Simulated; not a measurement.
# C (Fd-3m, 2 atoms in the cell): free strain along [001] against strain, fitted and tested on a withheld row

System: C (Fd-3m, 2 atoms in the cell), 2 C in the cell. From the study “C (Fd-3m, 2 atoms in the cell): modes against uniaxial strain along [110]”.

Method: DFT PBE, scalar-relativistic, plane waves, PAW; PAW set soft_1. Settings shared by all rows: cutoff 420 eV, 12×12×12 k-mesh. Only the zone centre was solved, so an instability at another wavevector cannot show here.

Stress is positive in compression; energies are extrapolated to zero smearing, and E0 is that at rest; the edges not held and the atoms are relaxed in each cell.

Results; the value marked ? is withheld:

```
strain (%)  free strain along [001] (%)
        -4                            ?
        -3                       0.3614
        -2                       0.2383
        -1                       0.1178
         0                       0.0000
         1                      -0.1149
         2                      -0.2263
         3                      -0.3370
         4                      -0.4443
```

Q: Fit the rows given and predict the free strain along [001] at strain = -4 %.

**Law.** A free edge answers a strain in proportion at first, so a cubic holds the ratio and its change. In symbols, y = c0 + c1 x + c2 x² + c3 x³, both in %, with free strain along [001] in %.

**Fit.** Least squares on 8 rows gives c0 = 2.0541e-4, c1 = -0.116144, c2 = 0.0013534 and c3 = -2.5253e-5.

```
strain (%)  computed       fit  computed − fit
        -3    0.3614   0.36150        -0.00010
        -2    0.2383   0.23811         0.00019
        -1    0.1178   0.11773         0.00007
         0    0.0000   0.00021        -0.00021
         1   -0.1149  -0.11461        -0.00029
         2   -0.2263  -0.22687         0.00057
         3   -0.3370  -0.33673        -0.00027
         4   -0.4443  -0.44433         0.00003
```

At zero strain the ratio is −c1 = 0.116, the Poisson ratio for this pair of directions.

**Prediction.** At strain = -4 % the law predicts 0.48805 %. The computed value is 0.4878 %, 0.00025 below the prediction (0.1 % of it). The row lies beyond the fitted rows, so this is an extrapolation. The miss is about equal to the rms residual of the fit, 0.00027.

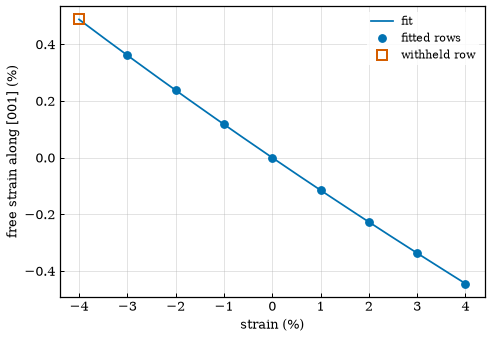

The rows, the fitted law and the withheld row.

Measured cost of this study's runs, whether or not they are used above (PBE, C, 2 atoms, k-mesh 12×12×12, cutoff 420 eV), all on 4 threads of Intel Xeon at 2.50GHz (Skylake/Cascade Lake), shared host:

| run | runs | wall time |
| --- | --- | --- |
| cell relaxation | 10 | 2.1 to 12 s each |
| DFPT phonons | 9 | 6.9 to 14 s each |

[Logs are printed without paths, hosts, clocks, repeated set-up lines and the standing remarks that a program may print on its own settings, such as how far it seeks lower states.]

[Hosts, paths, dates, database ids (printed as entryN), source tags and the programs' standing remarks are cut or masked in the printed files.]
